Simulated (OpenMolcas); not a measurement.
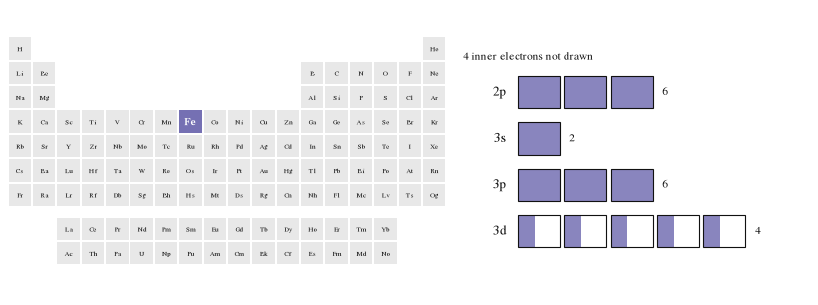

Figure 1. Left, the place of iron in the periodic table; right, the outer shells of the leading configuration of the lowest level: a box for each of the 2l + 1 orbitals, shaded by the share of the shell that is filled, with the electron count at the right.

## Run report: Fe⁴⁺, multiconfigurational calculation (part 1 of 2)

System: Fe⁴⁺, among 6 point charges of −0.8 e at 1.85 Å, octahedron (Oh), whose field is part of the energies.
Method: state-averaged CASSCF, active space 4 electrons in the shell 3d, basis ANO-RCC-VTZP, DKH2 scalar Hamiltonian, spin-orbit coupling by RASSI with atomic mean-field integrals (OpenMolcas).

## Input
```
&GATEWAY
Coord
1

Fe 0.0 0.0 0.0
Basis=ANO-RCC-VTZP
Group=XYZ
NoMove
AngMom=0.0 0.0 0.0
AMFI
XField
3 Angstrom 0
1.850000 0.000000 0.000000 -0.800000
0.000000 1.850000 0.000000 -0.800000
0.000000 0.000000 1.850000 -0.800000
&SEWARD
&RASSCF
FileOrb=start.orb
Symmetry=1
Spin=5
nActEl=4 0 0
Inactive=3 6
Ras2=5 0
CIRoot=5 5 1
SDav=5
CIMx=300
Iter=120 100
PrWF=0.3
OrbListing=Nothing
MaxOrb=0
>>> COPY $Project.JobIph JOB001
&RASSCF
FileOrb=start.orb
Symmetry=1
Spin=3
nActEl=4 0 0
Inactive=3 6
Ras2=5 0
CIRoot=45 45 1
SDav=45
CIMx=300
Iter=120 100
PrWF=0.3
OrbListing=Nothing
MaxOrb=0
>>> COPY $Project.JobIph JOB002
&RASSCF
FileOrb=start.orb
Symmetry=1
Spin=1
nActEl=4 0 0
Inactive=3 6
Ras2=5 0
CIRoot=50 50 1
SDav=50
CIMx=300
Iter=120 100
PrWF=0.3
OrbListing=Nothing
MaxOrb=0
>>> COPY $Project.JobIph JOB003
&RASSI
NrOfJobIphs=3 5 45 50
1 2 3 4 5
1 2 3 4 5 6 7 8 9 10 11 12 13 14 15 16 17 18 19 20 21 22 23 24 25 26 27
28 29 30 31 32 33 34 35 36 37 38 39 40 41 42 43 44 45
1 2 3 4 5 6 7 8 9 10 11 12 13 14 15 16 17 18 19 20 21 22 23 24 25 26 27
28 29 30 31 32 33 34 35 36 37 38 39 40 41 42 43 44 45 46 47 48 49 50
IphNames
JOB001
JOB002
JOB003
EJob
SpinOrbit
DIPRint=1.0
SOCoupling=1000.0
Subsets=2
Property=9
'ANGMOM' 1 'ANGMOM' 2 'ANGMOM' 3 'MLTPL  1' 1 'MLTPL  1' 2 'MLTPL  1' 3
'AMFI' 1 'AMFI' 2 'AMFI' 3
SOProperty=3
'ANGMOM' 1 'ANGMOM' 2 'ANGMOM' 3
```

The file start.orb holds starting orbitals from an earlier step. A driver script formed the levels outside the program, from RASSI's spin-orbit matrix and the active-space energies, averaged over the components of each term or state.

Hardware: 1 CPU thread, shared host.

Command:
```bash
OMP_NUM_THREADS=1 MOLCAS_MEM=1689 MOLCAS_PROJECT=a pymolcas a.inp > a.log  # once for each step of the input, in one work folder
```

## Log (extracts)
```
--- SEWARD ---
Basis set label: FE.ANO-RCC...6S5P3D2F1G.

      Electronic valence basis set:
      ------------------
      Associated Effective Charge  26.000000 au
      Associated Actual Charge     26.000000 au
      Nuclear Model: Point charge

      Shell  nPrim  nBasis  Cartesian Spherical Contaminant
         s      21       6        X
         p      15       5        X
         d      10       3                 X
         f       6       2                 X
         g       4       1                 X
                  Relativistic Douglas-Kroll-Hess integrals:
                    - DKH order of Hamiltonian: 2
                    - DKH order of Properties : 0
                  Atomic mean-field integrals
--- RASSCF ---
Wave function specifications:
      -----------------------------

      Number of closed shell electrons          18
      Number of electrons in active shells       4
      Max number of holes in RAS1 space          0
      Max nr of electrons in RAS3 space          0
      Number of inactive orbitals                9
      Number of active orbitals                  5
      Number of secondary orbitals              45
      Spin quantum number                      2.0
      State symmetry                             1
Orbital specifications:
      -----------------------

      Symmetry species                           1   2
                                                ag  au
      Frozen orbitals                            0   0
      Inactive orbitals                          3   6
      Active orbitals                            5   0
      RAS1 orbitals                              0   0
      RAS2 orbitals                              5   0
      RAS3 orbitals                              0   0
      Secondary orbitals                        22  23
      Deleted orbitals                           0   0
      Number of basis functions                 30  29
      Number of CSFs                             5
      Number of root(s) required                 5
      Iter CI   SX   CI       RASSCF       Energy    max ROT     max BLB   max BLB  Level Ln srch  Step   QN
          iter iter root      energy       change     param      element    value   shift minimum  type update
 Nr of preliminary CI iterations:   1
      Total energies have been shifted. Add                -1000.00 au
        1   1    9    0  -272.40150883    0.00E+00  -2.28E-01*   4  10 2 -6.49E-01*  0.00   0.00    SX    NO
        2   1    9    0  -272.95853125   -5.57E-01*  3.95E-02    5  11 2  2.65E-01*  0.00   0.00    SX    NO
        3   1    8    0  -272.98610544   -2.76E-02* -1.86E-02    6  12 2 -7.25E-02*  0.00   0.00    SX    NO
        4   1    8    0  -272.99052606   -4.42E-03* -8.95E-03    5  11 2  4.07E-02*  0.00   0.00    SX    NO
        5   1    7    0  -272.99143245   -9.06E-04*  3.33E-03    6  12 2 -1.85E-02*  0.00   0.67    QN   YES
        6   1    6    0  -272.99170924   -2.77E-04*  1.69E-04    5  18 1 -3.03E-04*  0.00   1.02    QN   YES
        7   1    5    0  -272.99170944   -1.98E-07* -3.72E-05    5  18 1  4.58E-05   0.00   0.86    QN   YES
        8   1    4    0  -272.99170945   -1.04E-08*  3.55E-06    6  12 2  9.52E-06   0.00   0.94    QN   YES
        9   1    3    0  -272.99170945   -9.41E-11   2.93E-07    6  19 1 -5.24E-07   0.00   0.97    QN   YES
      Convergence after  9 iterations
       10   1    3    0  -272.99170945   -1.82E-12   2.93E-07    6  14 1  6.87E-08   0.00   0.97    QN   YES
      Natural orbitals and occupation numbers for root  1
      sym 1:   1.000000  -0.000000   1.000000   1.000000   1.000000
      Natural orbitals and occupation numbers for root  2
      sym 1:   1.000000   1.000000   0.000000   1.000000   1.000000
      Natural orbitals and occupation numbers for root  3
      sym 1:   1.000000   1.000000   1.000000   1.000000   0.000000
::    RASSCF root number  1 Total energy:  -1272.99517146
::    RASSCF root number  2 Total energy:  -1272.99517146
::    RASSCF root number  3 Total energy:  -1272.98940144
::    RASSCF root number  4 Total energy:  -1272.98940144
::    RASSCF root number  5 Total energy:  -1272.98940144
--- RASSCF ---
Wave function specifications:
      -----------------------------

      Number of closed shell electrons          18
      Number of electrons in active shells       4
      Max number of holes in RAS1 space          0
      Max nr of electrons in RAS3 space          0
      Number of inactive orbitals                9
      Number of active orbitals                  5
      Number of secondary orbitals              45
      Spin quantum number                      1.0
      State symmetry                             1
Orbital specifications:
      -----------------------

      Symmetry species                           1   2
                                                ag  au
      Frozen orbitals                            0   0
      Inactive orbitals                          3   6
      Active orbitals                            5   0
      RAS1 orbitals                              0   0
      RAS2 orbitals                              5   0
      RAS3 orbitals                              0   0
      Secondary orbitals                        22  23
      Deleted orbitals                           0   0
      Number of basis functions                 30  29
      Number of CSFs                            45
      Number of root(s) required                45
      Iter CI   SX   CI       RASSCF       Energy    max ROT     max BLB   max BLB  Level Ln srch  Step   QN
          iter iter root      energy       change     param      element    value   shift minimum  type update
 Nr of preliminary CI iterations:   1
      Total energies have been shifted. Add                -1000.00 au
        1   1    7    0  -272.80477510    0.00E+00  -1.26E-02    4  12 1 -1.73E-02*  0.00   0.00    SX    NO
        2   1    7    0  -272.80572633   -9.51E-04*  4.08E-03    6  10 2 -1.67E-02*  0.00   0.00    SX    NO
        3   1    7    0  -272.80584785   -1.22E-04*  2.15E-03    6  10 2  6.19E-03*  0.00   0.00    SX    NO
        4   1    7    0  -272.80587529   -2.74E-05*  1.01E-03    6  10 2 -3.34E-03*  0.00   0.00    SX    NO
        5   1    7    0  -272.80588195   -6.66E-06*  3.32E-04    6  10 2  1.61E-03*  0.00   0.67    QN   YES
        6   1    4    0  -272.80588409   -2.14E-06* -1.72E-06    4  12 1 -2.10E-06   0.00   1.00    QN   YES
        7   1    3    0  -272.80588409   -1.98E-11   2.68E-07    4  17 1  4.36E-07   0.00   0.94    QN   YES
      Convergence after  7 iterations
        8   1    3    0  -272.80588409    9.09E-13   2.68E-07    6  10 2 -6.72E-08   0.00   0.94    QN   YES
      Natural orbitals and occupation numbers for root  1
      sym 1:   1.308538   0.985350   0.424982   0.985360   0.295771
      Natural orbitals and occupation numbers for root  2
      sym 1:   0.985425   1.308439   0.297733   0.985457   0.422946
      Natural orbitals and occupation numbers for root  3
      sym 1:   0.985426   1.308437   0.297775   0.985460   0.422903
::    RASSCF root number  1 Total energy:  -1272.87459155
::    RASSCF root number  2 Total energy:  -1272.87459155
::    RASSCF root number  3 Total energy:  -1272.87459155
::    RASSCF root number  4 Total energy:  -1272.87277713
::    RASSCF root number  5 Total energy:  -1272.87277713
::    RASSCF root number  6 Total energy:  -1272.86923937
::    RASSCF root number  7 Total energy:  -1272.86923937
::    RASSCF root number  8 Total energy:  -1272.86923937
::    RASSCF root number  9 Total energy:  -1272.86820105
::    RASSCF root number 10 Total energy:  -1272.86820105
::    RASSCF root number 11 Total energy:  -1272.86820105
::    RASSCF root number 12 Total energy:  -1272.85755058
::    RASSCF root number 13 Total energy:  -1272.85755058
::    RASSCF root number 14 Total energy:  -1272.85755058
::    RASSCF root number 15 Total energy:  -1272.85475348
::    RASSCF root number 16 Total energy:  -1272.85246248
::    RASSCF root number 17 Total energy:  -1272.85246248
::    RASSCF root number 18 Total energy:  -1272.85246248
::    RASSCF root number 19 Total energy:  -1272.84823702
::    RASSCF root number 20 Total energy:  -1272.84823702
::    RASSCF root number 21 Total energy:  -1272.84823702
::    RASSCF root number 22 Total energy:  -1272.84231662
::    RASSCF root number 23 Total energy:  -1272.83964147
::    RASSCF root number 24 Total energy:  -1272.83964147
::    RASSCF root number 25 Total energy:  -1272.83964147
::    RASSCF root number 26 Total energy:  -1272.83912853
::    RASSCF root number 27 Total energy:  -1272.83912853
::    RASSCF root number 28 Total energy:  -1272.83492489
::    RASSCF root number 29 Total energy:  -1272.83492489
::    RASSCF root number 30 Total energy:  -1272.83492489
--- RASSCF ---
Wave function specifications:
      -----------------------------

      Number of closed shell electrons          18
      Number of electrons in active shells       4
      Max number of holes in RAS1 space          0
      Max nr of electrons in RAS3 space          0
      Number of inactive orbitals                9
      Number of active orbitals                  5
      Number of secondary orbitals              45
      Spin quantum number                      0.0
      State symmetry                             1
Orbital specifications:
      -----------------------

      Symmetry species                           1   2
                                                ag  au
      Frozen orbitals                            0   0
      Inactive orbitals                          3   6
      Active orbitals                            5   0
      RAS1 orbitals                              0   0
      RAS2 orbitals                              5   0
      RAS3 orbitals                              0   0
      Secondary orbitals                        22  23
      Deleted orbitals                           0   0
      Number of basis functions                 30  29
      Number of CSFs                            50
      Number of root(s) required                50
      Iter CI   SX   CI       RASSCF       Energy    max ROT     max BLB   max BLB  Level Ln srch  Step   QN
          iter iter root      energy       change     param      element    value   shift minimum  type update
 Nr of preliminary CI iterations:   1
      Total energies have been shifted. Add                -1000.00 au
        1   1    6    0  -272.71352419    0.00E+00  -6.29E-03    4  12 1 -8.68E-03*  0.00   0.00    SX    NO
        2   1    7    0  -272.71376021   -2.36E-04*  1.98E-03    6  10 2 -8.35E-03*  0.00   0.00    SX    NO
        3   1    7    0  -272.71379019   -3.00E-05*  1.04E-03    6  10 2  3.11E-03*  0.00   0.00    SX    NO
        4   1    7    0  -272.71379705   -6.86E-06* -4.88E-04    6  10 2 -1.68E-03*  0.00   0.00    SX    NO
        5   1    6    0  -272.71379873   -1.68E-06* -1.61E-04    6  10 2  8.19E-04*  0.00   0.67    QN   YES
        6   1    4    0  -272.71379927   -5.47E-07*  7.14E-07    6  10 2 -1.14E-06   0.00   1.00    QN   YES
        7   1    2    0  -272.71379927   -3.64E-12  -1.01E-07    4  17 1  1.71E-07   0.00   0.96    QN   YES
      Convergence after  7 iterations
        8   1    2    0  -272.71379927   -6.82E-13  -1.01E-07    4  12 1  5.79E-08   0.00   0.96    QN   YES
      Natural orbitals and occupation numbers for root  1
      sym 1:   1.190815   1.228517   0.277237   0.873414   0.430016
      Natural orbitals and occupation numbers for root  2
      sym 1:   1.004349   0.966647   0.277237   1.321750   0.430016
      Natural orbitals and occupation numbers for root  3
      sym 1:   1.342787   1.195610   0.463644   0.806057   0.191902
::    RASSCF root number  1 Total energy:  -1272.81475627
::    RASSCF root number  2 Total energy:  -1272.81475627
::    RASSCF root number  3 Total energy:  -1272.81429667
::    RASSCF root number  4 Total energy:  -1272.81429667
::    RASSCF root number  5 Total energy:  -1272.81429667
::    RASSCF root number  6 Total energy:  -1272.81233208
::    RASSCF root number  7 Total energy:  -1272.80847732
::    RASSCF root number  8 Total energy:  -1272.80847732
::    RASSCF root number  9 Total energy:  -1272.80847732
::    RASSCF root number 10 Total energy:  -1272.80839770
::    RASSCF root number 11 Total energy:  -1272.80830892
::    RASSCF root number 12 Total energy:  -1272.80830892
::    RASSCF root number 13 Total energy:  -1272.80830892
::    RASSCF root number 14 Total energy:  -1272.80357882
::    RASSCF root number 15 Total energy:  -1272.80357882
::    RASSCF root number 16 Total energy:  -1272.80357882
::    RASSCF root number 17 Total energy:  -1272.79859128
::    RASSCF root number 18 Total energy:  -1272.79859128
::    RASSCF root number 19 Total energy:  -1272.79525148
::    RASSCF root number 20 Total energy:  -1272.79525148
::    RASSCF root number 21 Total energy:  -1272.79525148
::    RASSCF root number 22 Total energy:  -1272.79259068
::    RASSCF root number 23 Total energy:  -1272.76718320
::    RASSCF root number 24 Total energy:  -1272.75704913
::    RASSCF root number 25 Total energy:  -1272.75704913
::    RASSCF root number 26 Total energy:  -1272.74993392
::    RASSCF root number 27 Total energy:  -1272.74993392
::    RASSCF root number 28 Total energy:  -1272.74993392
::    RASSCF root number 29 Total energy:  -1272.71589529
::    RASSCF root number 30 Total energy:  -1272.71589529
```

(Continued in part 2.) Outcome of the run: converged.

The OpenMolcas run behind this needed 26 s of wall time on one thread (processor not recorded).
